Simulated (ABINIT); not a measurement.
# Bands of InP along high-symmetry lines

InP (space group F4̄3m, No. 216), a = 5.869 Å. These bands were computed with LDA in ABINIT (a plane-wave cutoff of 898 eV). Dots are the computed points. Zero is the top of the valence band.

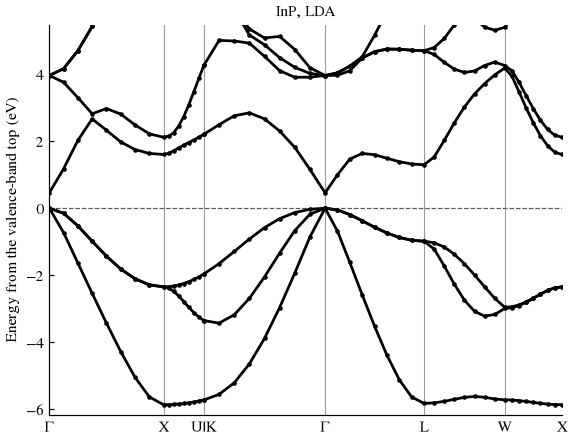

**Where on the path is the highest filled state?** At Γ.

**Where does the lowest empty state lie?** At Γ.

**Is the gap on this path direct, and how large is it?** Direct, 0.46 eV.

The run leaves out spin–orbit coupling, which for In splits and shifts bands noticeably.

Measured cost of this study's runs, whether or not they are used above (ABINIT, LDA, InP, 2 atoms, cutoff 33 Ha), all on 4 MPI ranks of Arm Neoverse V1, shared host:

| run | k-mesh | wall time |
| --- | --- | --- |
| SCF | 6×6×6 | 13 s |
| bands | – | 17 s |

Each time is that of one step. Some steps read the files of earlier runs, which need not all be listed here.
